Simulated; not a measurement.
Single-point calculation, with input and output: Ta

System: Ta (C2/m, 4 atoms in the cell).
Method: DFT PBE, scalar-relativistic, plane waves, PAW, PAW set soft_1, no spin polarisation.

The structure derives from an entry of the Crystallography Open Database. Figures and captions count atoms from 1; the log counts them from 0 in places.

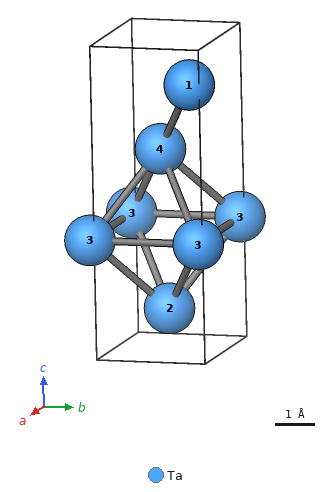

The structure (ball-and-stick view of the cell of the calculation, seen slightly off an axis; atoms are numbered from 1 in the order of the input). An atom can appear more than once, as a periodic image.

### The input
```yaml
crystal:
  lattice:
    - [-2.1115483479, -2.1115483479, 0.0]
    - [2.1115483479, -2.1115483479, 0.0]
    - [0.0, -0.7038494493, 8.4461933917]
  atoms:
    - { symbol: Ta, position: [-0.1458333333, -0.1458333333, 0.875] }
    - { symbol: Ta, position: [0.4791666667, 0.4791666667, 0.125] }
    - { symbol: Ta, position: [-0.0625, -0.0625, 0.375] }
    - { symbol: Ta, position: [0.3958333333, 0.3958333333, 0.625] }
basis:
  ecutwfc: 420
kpoints:
  mp_grid: { grid: [15, 15, 5] }
hamiltonian:
  xc: pbe
  pseudopotentials: { kind: paw, paw: { folder: soft_1 } }
scf:
  occupations: { method: gaussian, width: 0.15 }
output:
  forces: true
  stress: true
  eigenvalues: true
  write_density: true
  write_potential: true
  elf: true
  volumetric_format: npy
```

Machine: 2 threads of Arm Neoverse N1, 98 GiB of memory available, shared host.

Launch command:
```bash
dft run input.yaml --threads 2 --pin off --max-ram 4096MiB --backend cpu --events-out ev --progress --plain --runs-dir out
```

### Log
```
Engine: dft, aarch64-unknown-linux-gnu
Pseudopotentials: kind: paw
Pseudopotential: Ta, paw, valence charge 13, recommended cutoff 420 eV (normal), [file]
Functional definition: PBE
  parameter kappa = 0.804
  parameter beta = 0.06672455060314922
  exchange = pbe_x(kappa = kappa, mu = beta*pi^2/3)
  correlation = pbe_c(beta = beta)
Crystal: 4 atoms, lattice volume = 75.317 Å³
Basis set: ecut = 420 eV, 1417 PW (Γ), exchange–correlation on 40×40×120 points (8 copies of the dense FFT grid, shifted against one another)
Bands: 32, of which v1, the nominal top of the filled ones, is band 26 counted from 1 (25 counted from 0)
Symmetry: 4 space group operations
Space group: C2/m (ITA 12), of the structure as read, at distance tolerance 4.2e-5 Å
k-points: 304 of 1125
Non-local potential: Ta, projectors of the file, l = 0: 3, l = 1: 2, l = 2: 2, l = 3: 1
PAW form: soft (Blöchl's): semilocal exchange-correlation on the pseudo side does not see the compensation charge
PAW one-centre angular grid: Ta, 590 points (default); XC on 64 Gauss nodes
Initial density: superposition of atomic densities (chi_scale 0.1, normalization cell)
Initial wavefunctions: pseudopotential atomic-orbital guess
Functional: x = pbe(κ = 0.804, μ = 0.2195149727645171), c = pbe(β = 0.06672455060314922)
SCF iter   1: F=—  HF=-39732.084716 eV  |F-HF|=—  |Δ(HF+E_count)|=         —  Δρ=4.65e-2  dr2=2.11e0  ethr=3.10e-3  ⟨swp⟩=4.1  Hψ=32138  notcnv=0
preconditioner: auto → Kerker (q_TF=auto, 2.565 Å⁻¹)  [metal: Δε(μ)=0.003 eV  Ē_g=4.062 eV  σ=0.150 eV  W_gap=0.01  n_scr=22 (ndim 8)  ℏωp=19.1 eV  f_vac=0.000  D(μ)=5.08/eV (n_scr^D=56)]
SCF iter   2: F=—  HF=-39731.715320 eV  |F-HF|=—  |Δ(HF+E_count)|=   3.69e-1  Δρ=2.72e-2  dr2=5.33e-1  ethr=3.10e-3  ⟨swp⟩=2.0  Hψ=13529  notcnv=0  defer=150
SCF iter   3: F=—  HF=-39731.565633 eV  |F-HF|=—  |Δ(HF+E_count)|=   1.50e-1  Δρ=8.51e-3  dr2=8.32e-2  ethr=1.03e-3  ⟨swp⟩=2.9  Hψ=17741  notcnv=0  defer=151
SCF iter   4: F=—  HF=-39731.555930 eV  |F-HF|=—  |Δ(HF+E_count)|=   9.70e-3  Δρ=1.11e-3  dr2=2.45e-3  ethr=1.60e-4  ⟨swp⟩=2.3  Hψ=12950  notcnv=0  defer=151
SCF iter   5: F=—  HF=-39731.555850 eV  |F-HF|=—  |Δ(HF+E_count)|=   7.99e-5  Δρ=1.82e-4  dr2=2.54e-5  ethr=4.71e-6  ⟨swp⟩=1.1  Hψ=9648  notcnv=0  defer=151
SCF iter   6: F=—  HF=-39731.555872 eV  |F-HF|=—  |Δ(HF+E_count)|=   2.18e-5  Δρ=4.58e-5  dr2=9.21e-6  ethr=4.88e-8  ⟨swp⟩=2.1  Hψ=13142  notcnv=0  defer=151
SCF iter   7: F=-39731.555871 eV  HF=-39731.555872 eV  |F-HF|=4.94e-8  |Δ(HF+E_count)|=   5.65e-7  Δρ=7.30e-6  dr2=7.24e-8  ethr=1.92e-10  ⟨swp⟩=9.6  Hψ=66454  notcnv=0
SCF 1 converged in 7 iterations: F = -39731.555871 eV  dr2 = 7.24e-8
  greatest PAW one-centre occupation: 0.999 electrons in one spin orbital (limit 2), on the Ta atom at site 3 (counted from 0), in its partial waves of l = 0
```

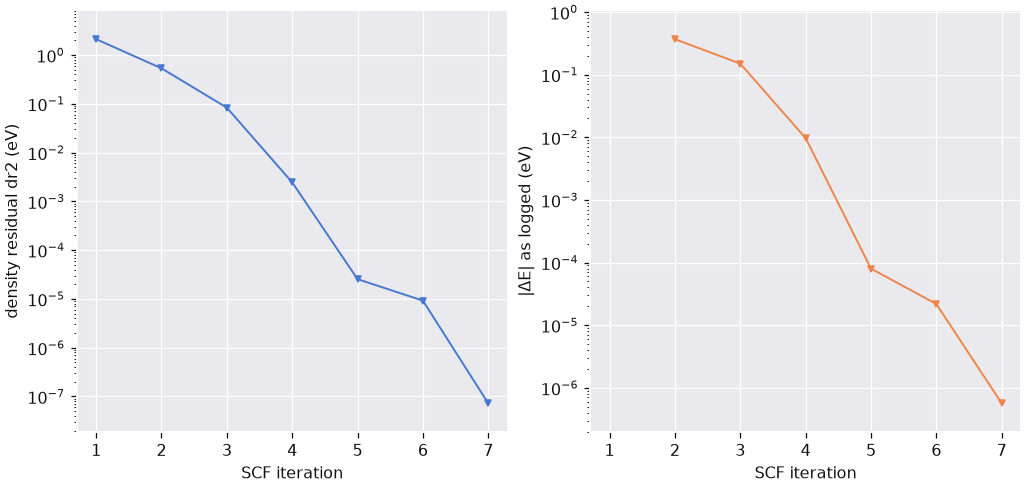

Convergence of the self-consistent field: density residual dr2 and size of the energy change against the SCF iteration. The residual falls at every step.

```
SCF converged after 7 iterations
Free energy (F): -39731.555871 eV
Harris-Foulkes:  -39731.555872 eV  (|F-HF|=4.94e-8)
Internal energy: -39731.497616 eV  (E = F + TS)
E sigma→0 (E₀):  -39731.526744 eV
Entropy (-TS):   -0.058255 eV (-14.564 meV/atom)
Fermi energy:    17.933151 eV
--- Per-component energies (eV) ---
  E_band       = -468.704225
  E_kinetic    = 1570.485357
  E_local      = -2324.414556  (includes V_loc(G=0)·N_el)
  E_nonlocal   = -43.886730
  E_hartree    = 836.713539
  E_xc         = -1283.330288
  E_vxc        = -932.298724  (∫ρ·V_xc dr)
  E_paw        = -33218.377280  (= ΣΔE_a)
  E_vpaw       = -412.018051  (= ΣTr[D̂ρ^β])
  E_aug_tail   = 0.000372  (compensation charges beyond the density's cutoff)
  E_ewald      = -5268.688030
  E_smearing   = -0.058255  (= −TS)
  E_closure    = 0.000000  (closes the sum)
  Σ components = -39731.555871   (vs F -39731.555871, Δ=0.00e0)
--- Forces (eV/Å), atoms counted from 1 ---
  atom   1  Ta     0.00000000    -1.46978618    -0.60560241
  atom   2  Ta     0.00000000     1.46978618     0.60560241
  atom   3  Ta     0.00000000    -0.23662371     0.00435233
  atom   4  Ta     0.00000000     0.23662371    -0.00435233
  max |Σ_I F_I| component: 2.22e-16 eV/Å
--- Stress (GPa, compression-positive) ---
       -1.237793       0.000000       0.000000
        0.000000      -0.542618       3.338480
        0.000000       3.338480       5.463564
  P = ⅓ Tr σ = 1.2277 GPa (12.277 kbar)
--- Band table (eV; the first three rows and the last of 304) ---
  k-point 0: bands = ["-49.6854", "-49.6268", "-49.4532", "-49.3282", "-16.6760", "-16.2526", "-16.0842", "-15.9948", "-15.9860", "-15.8296", "-15.8213", "-15.6906", "-15.6502", "-15.6295", "-15.5796", "-15.2356", "9.8620", "12.5913", "12.6363", "13.6164", "14.6891", "15.7843", "16.2292", "17.7985", "17.8139", "18.5509", "18.7823", "18.8537", "20.1195", "20.1396", "20.5152", "20.8944"]
  k-point 1: bands = ["-49.6849", "-49.6275", "-49.4528", "-49.3284", "-16.6546", "-16.3377", "-16.0101", "-15.9942", "-15.9838", "-15.8317", "-15.8196", "-15.6964", "-15.6499", "-15.6241", "-15.5835", "-15.2444", "9.9964", "11.7919", "13.2845", "13.6513", "14.7378", "15.5470", "16.4890", "17.7480", "17.9528", "18.4423", "18.8207", "19.1537", "19.6683", "20.0677", "20.5036", "20.9290"]
  k-point 2: bands = ["-49.6842", "-49.6286", "-49.4521", "-49.3286", "-16.5991", "-16.4519", "-15.9930", "-15.9872", "-15.9267", "-15.8351", "-15.8106", "-15.7135", "-15.6481", "-15.6115", "-15.5939", "-15.2594", "10.3868", "11.0162", "13.5952", "13.7403", "14.8612", "15.2576", "16.8180", "17.5945", "18.2610", "18.6924", "18.8294", "19.0510", "19.6323", "19.9095", "20.0041", "20.6931"]
  k-point 303: bands = ["-49.5957", "-49.5950", "-49.3783", "-49.2934", "-16.5798", "-16.5374", "-16.5163", "-16.3834", "-16.2084", "-16.1113", "-16.1075", "-16.0687", "-16.0558", "-15.9090", "-15.8719", "-15.4138", "13.9733", "14.0411", "14.4096", "14.5463", "14.9819", "15.1352", "15.4186", "15.7117", "18.3523", "18.6249", "19.2991", "19.5401", "20.9846", "21.4466", "22.2346", "22.7982"]
```

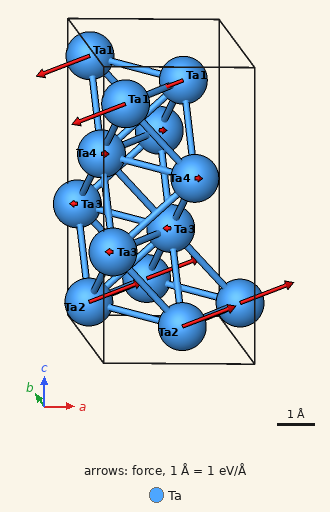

Forces on the atoms as red arrows (ball-and-stick view of the cell 2 times as large as that of the calculation, set on its symmetry axes, seen slightly off an axis; atoms are numbered from 1 in the order of the input). The largest act on Ta1, Ta2 (1.59 eV/Å). The geometry is not a stationary point of this energy.

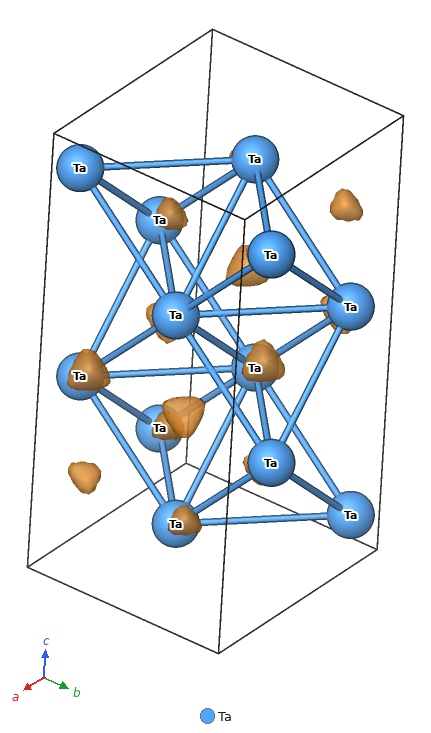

Isosurface of the electron localisation function at 0.6 (orange), seen at an oblique angle. Core shells and regions of very low density are left out. Sticks mark near contacts. The outline is the cell set on symmetry axes. Profiles from the grid: Ta–Ta (2.54 Å): the ELF is about 0.30 at the midpoint (no shared electron pair). The fields are those of the smooth PAW valence density.

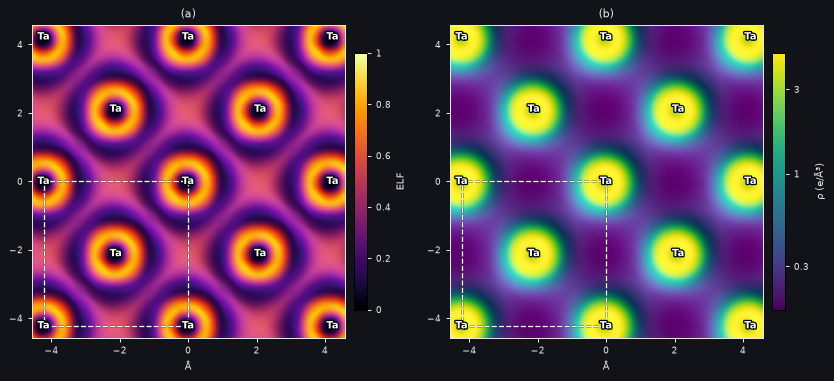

(a) electron localisation function; (b) valence electron density on the (001) plane of the conventional cell. The section cuts through Ta sites. Away from the nuclei the density in this plane falls to 0.17 e/Å³ at its lowest. The strong features right at Ta lie inside the PAW spheres (semicore, d or f shells) and say nothing about bonding.

### Results in brief

| quantity | value |
| --- | --- |
| outcome | converged |
| space group (tolerance 0.01 Å) | C2/m (12) |
| electrons treated | 52 |
| free energy | −39731.5559 eV |
| Fermi energy | 17.933 eV |
| gap on the k-point mesh | none (metallic) |
| pressure | 1.23 GPa |
| largest force (length of the vector) | 1.590 eV/Å |
| wall time | 40 s (CPU time 78 s) |
| peak memory | 0.69 GiB |

### Remarks

Spin–orbit coupling is left out, which matters for Ta.
